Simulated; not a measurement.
## Si16HCl: 6 runs along one coordinate

System: Si16HCl (slab, 18 atoms in the cell).
Method: DFT PBE, scalar-relativistic, plane waves, PAW, PAW set soft_1, no spin polarisation.

The 6 runs differ only in the geometry, by a shift of atoms along one path in a fixed cell. The shift s is measured from run 4: Cl17 moves along the Cartesian direction (0.00, 0.00, 1.00), and H18 with it in fixed proportion. The structure derives from an entry of the Crystallography Open Database.

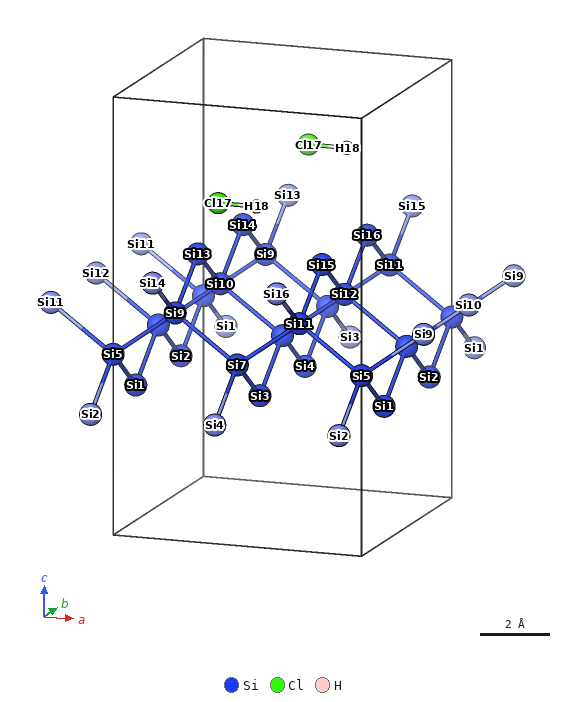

Figure 1. The structure of run 4 (ball-and-stick view of the cell of the calculation, with the vacuum cut short, seen slightly off an axis; neighbours outside the cell are drawn fainter; atoms are numbered from 1 in the order of the input). An atom can appear more than once, as a periodic image.

### Input of run 4
```yaml
crystal:
  lattice:
    - [7.7350711403, 0.0, 0.0]
    - [0.0, 7.7350711403, 0.0]
    - [0.0, 0.0, 22.1115149602]
  atoms:
    - { symbol: Si, position: [0.0, 0.25, 0.1809012185] }
    - { symbol: Si, position: [0.0, 0.75, 0.1809012185] }
    - { symbol: Si, position: [0.5, 0.25, 0.1809012185] }
    - { symbol: Si, position: [0.5, 0.75, 0.1809012185] }
    - { symbol: Si, position: [0.0, 0.0, 0.2427414098] }
    - { symbol: Si, position: [0.0, 0.5, 0.2427414098] }
    - { symbol: Si, position: [0.5, 0.0, 0.2427414098] }
    - { symbol: Si, position: [0.5, 0.5, 0.2427414098] }
    - { symbol: Si, position: [0.25, 0.0, 0.306198533] }
    - { symbol: Si, position: [0.25, 0.5, 0.306198533] }
    - { symbol: Si, position: [0.75, 0.0, 0.306198533] }
    - { symbol: Si, position: [0.75, 0.5, 0.306198533] }
    - { symbol: Si, position: [0.25, 0.25, 0.3668457351] }
    - { symbol: Si, position: [0.25, 0.75, 0.3668457351] }
    - { symbol: Si, position: [0.75, 0.25, 0.3668457351] }
    - { symbol: Si, position: [0.75, 0.75, 0.3668457351] }
    - { symbol: Cl, position: [0.4230776305, 1.0, 0.4609143688] }
    - { symbol: H, position: [0.5769223695, 1.0, 0.4609143688] }
basis:
  ecutwfc: 420
kpoints:
  mp_grid: { grid: [4, 4, 1] }
hamiltonian:
  xc: pbe
  pseudopotentials: { kind: paw, paw: { folder: soft_1 } }
scf:
  occupations: { method: gaussian, width: 0.05 }
output:
  forces: true
  eigenvalues: true
efield:
  axis: 3
  dipole_correction: true
  ramp_width: 0.04
```

Command:
```bash
dft run input.yaml --threads 1 --pin off --max-ram 3072MiB --backend cpu --events-out ev --progress --plain --runs-dir out
```

Run 3 differs from it as follows:
```diff
-    - { symbol: Cl, position: [0.4230776305, 1.0, 0.4609143688] }
-    - { symbol: H, position: [0.5769223695, 1.0, 0.4609143688] }
+    - { symbol: Cl, position: [0.4230776305, 1.0, 0.4464422713] }
+    - { symbol: H, position: [0.5769223695, 1.0, 0.4464422713] }
```

### Results, with one run withheld

| run | shift s of Cl17 (Å) | free energy per atom, from the lowest run given (meV) | force along the path (eV/Å) |
| --- | --- | --- | --- |
| 1 | −0.9600 | 81.68 | 2.019 |
| 2 | −0.6400 | 51.80 | 1.391 |
| 3 | −0.3200 | ? | ? |
| 4 | 0.0000 | 16.52 | 0.639 |
| 5 | 0.9200 | 1.04 | 0.083 |
| 6 | 1.5200 | 0.00 | 0.000 |

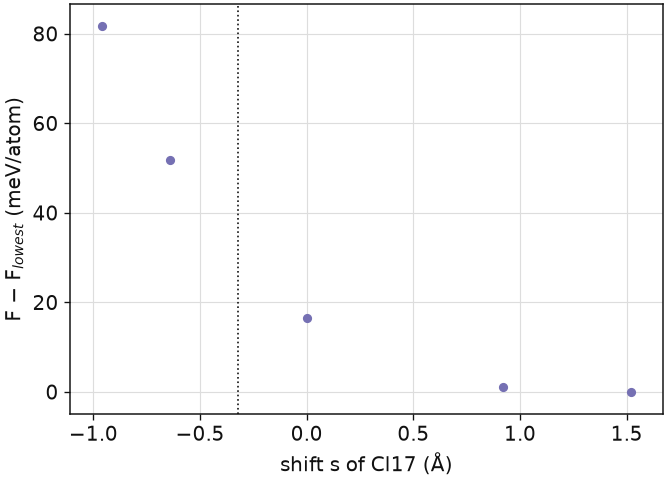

Figure 2. Free energy per atom of the runs given; the dotted line marks run 3.

What should run 3 give?

A cubic polynomial in the coordinate, fitted to the 5 runs given, misses them by at most 0.18 meV per atom. With x = s − 0.1680, it reads F = 11.151 − 26.943 x + 23.442 x² − 7.1214 x³ (meV per atom). At run 3 it gives 30.71 meV per atom, and the run itself gives 30.86. The slope of the fit gives a force −dF/ds of 0.988 eV/Å along the path (summed over the atoms that move), and the printed forces give 0.984 eV/Å. The fit has no minimum inside this range.

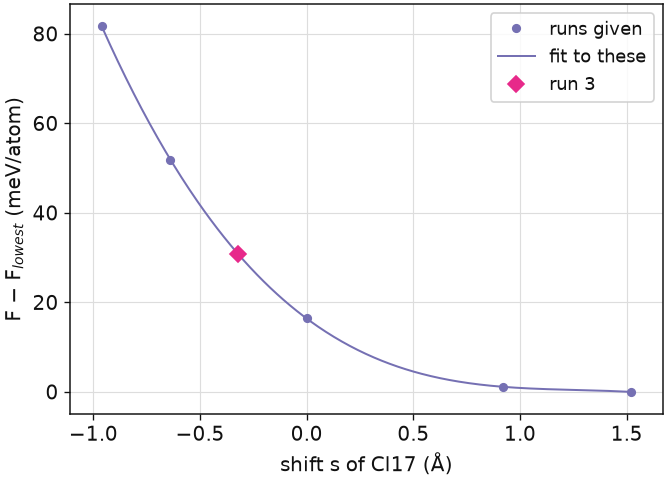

Figure 3. The fit and the withheld run.

### Output, shortened to warnings, some set-up lines, iterations and results (run 3)
```
Basis set: ecut = 420 eV, 25797 PW (Γ), exchange–correlation on 108×108×300 points (8 copies of the dense FFT grid, shifted against one another)
Symmetry: 2 space group operations
k-points: 9 of 16 (time reversal used)
Initial density: superposition of atomic densities (neutral atoms: chi_scale 0, normalization atom)
[...]
SCF iter   1: F=—  HF=-11256.122462 eV  |F-HF|=—  |Δ(HF+E_count)|=         —  Δρ=2.15e-2  dr2=1.00e1  ethr=3.10e-3  p=0.000 e·Å  D=1.21e-7 V/Å  ΔV_dip=-0.00 eV  …
SCF iter   2: F=—  HF=-11253.972923 eV  |F-HF|=—  |Δ(HF+E_count)|=    2.15e0  Δρ=5.96e-3  dr2=1.54e0  ethr=3.10e-3  p=0.102 e·Å  D=1.40e-2 V/Å  ΔV_dip=-0.31 eV  …
SCF iter   3: F=—  HF=-11253.884473 eV  |F-HF|=—  |Δ(HF+E_count)|=   8.85e-2  Δρ=3.64e-3  dr2=3.06e-1  ethr=2.14e-3  p=0.119 e·Å  D=1.62e-2 V/Å  ΔV_dip=-0.36 eV  …
SCF iter   4: F=—  HF=-11253.817880 eV  |F-HF|=—  |Δ(HF+E_count)|=   6.66e-2  Δρ=1.55e-3  dr2=5.48e-2  ethr=4.25e-4  p=0.127 e·Å  D=1.73e-2 V/Å  ΔV_dip=-0.38 eV  …
SCF iter   5: F=—  HF=-11253.804997 eV  |F-HF|=—  |Δ(HF+E_count)|=   1.29e-2  Δρ=3.27e-4  dr2=3.60e-3  ethr=7.61e-5  p=0.129 e·Å  D=1.77e-2 V/Å  ΔV_dip=-0.39 eV  …
SCF iter   6: F=—  HF=-11253.805150 eV  |F-HF|=—  |Δ(HF+E_count)|=   1.53e-4  Δρ=9.20e-5  dr2=2.40e-4  ethr=5.00e-6  p=0.129 e·Å  D=1.77e-2 V/Å  ΔV_dip=-0.39 eV  …
SCF iter   7: F=—  HF=-11253.805186 eV  |F-HF|=—  |Δ(HF+E_count)|=   3.58e-5  Δρ=3.08e-5  dr2=2.27e-5  ethr=3.34e-7  p=0.130 e·Å  D=1.78e-2 V/Å  ΔV_dip=-0.39 eV  …
SCF iter   8: F=—  HF=-11253.805293 eV  |F-HF|=—  |Δ(HF+E_count)|=   1.07e-4  Δρ=1.02e-5  dr2=2.48e-6  ethr=3.16e-8  p=0.130 e·Å  D=1.78e-2 V/Å  ΔV_dip=-0.39 eV  …
SCF iter   9: F=—  HF=-11253.805294 eV  |F-HF|=—  |Δ(HF+E_count)|=   1.22e-6  Δρ=3.24e-6  dr2=2.49e-7  ethr=3.44e-9  p=0.130 e·Å  D=1.78e-2 V/Å  ΔV_dip=-0.39 eV  …
SCF iter  10: F=-11253.805295 eV  HF=-11253.805294 eV  |F-HF|=5.37e-8  |Δ(HF+E_count)|=   3.48e-7  Δρ=8.79e-7  dr2=1.86e-8  ethr=1.39e-10  p=0.130 e·Å  D=1.78e-2 V/Å  …
SCF 1 converged in 10 iterations: F = -11253.805295 eV  dr2 = 1.86e-8
SCF converged after 10 iterations
Free energy (F): -11253.805295 eV
Harris-Foulkes:  -11253.805294 eV  (|F-HF|=5.37e-8)
Internal energy: -11253.793559 eV  (E = F + TS)
E sigma→0 (E₀):  -11253.799427 eV
Entropy (-TS):   -0.011735 eV (-0.652 meV/atom)
Fermi energy:    -2.145809 eV
Dipole field:    D = 0.017767 V/Å  (p = 0.129895 e·Å, saw-weighted, corrected)
Work function:   Φ+ = 4.8789 eV   Φ− = 5.2718 eV
Levels:          The Fermi level and band energies are counted from a zero that moves with the ramp; work functions are not
--- Per-component energies (eV) ---
  E_band       = -496.205301
  E_kinetic    = 779.742677
  E_local      = -15032.099175  (includes V_loc(G=0)·N_el)
  E_nonlocal   = 396.642392
  E_hartree    = 7122.539888
  E_xc         = -999.848938
  E_vxc        = -863.819627  (∫ρ·V_xc dr)
  E_paw        = -8837.731058  (= ΣΔE_a)
  E_vpaw       = -22.325195  (= ΣTr[D̂ρ^β])
  E_aug_tail   = -0.000255  (compensation charges beyond the density's cutoff)
  E_efield     = 0.001154  (sawtooth field / dipole correction)
  E_vefield    = 0.578161  (∫n·V_field dr)
  E_ewald      = 5316.959756
  E_smearing   = -0.011735  (= −TS)
  E_closure    = -0.000000  (closes the sum)
  Σ components = -11253.805295   (vs F -11253.805295, Δ=0.00e0)
--- Forces (eV/Å), atoms counted from 1 ---
  atom   1  Si     0.02954587     0.02160628     0.16964059
  atom   2  Si     0.02954587    -0.02160628     0.16964059
  atom   3  Si    -0.03130678     0.01333118     0.19162817
  atom   4  Si    -0.03130678    -0.01333118     0.19162817
  atom   5  Si     0.11424710     0.00000000    -0.14472882
  atom   6  Si    -0.06139936     0.00000000    -0.21313532
  atom   7  Si    -0.01649190     0.00000000    -0.26387105
  atom   8  Si     0.05198708     0.00000000    -0.21830344
  atom   9  Si    -0.09498937     0.00000000    -0.15073575
  atom  10  Si     0.30515861     0.00000000    -0.05816487
  atom  11  Si     0.05673394     0.00000000    -0.03603686
  atom  12  Si    -0.06694627     0.00000000     0.05241802
  atom  13  Si    -0.51483629     0.20618869    -0.29202414
  atom  14  Si    -0.51483629    -0.20618869    -0.29202414
  atom  15  Si     0.17187054     0.09705833    -0.04489785
  atom  16  Si     0.17187054    -0.09705833    -0.04489785
  atom  17  Cl    -3.90878615     0.00000000     0.96977854
  atom  18  H      4.30996831     0.00000000     0.01412048
  max |Σ_I F_I| component: 3.45e-5 eV/Å
```

Cost: 6 timed runs behind this (PBE single point; inputs of 18 atoms) needed 53 to 68 s of wall time each (median 55 s), on one thread of Intel Xeon Platinum 8259CL (Skylake/Cascade Lake). The hosts were shared with other jobs. The program was a development build.
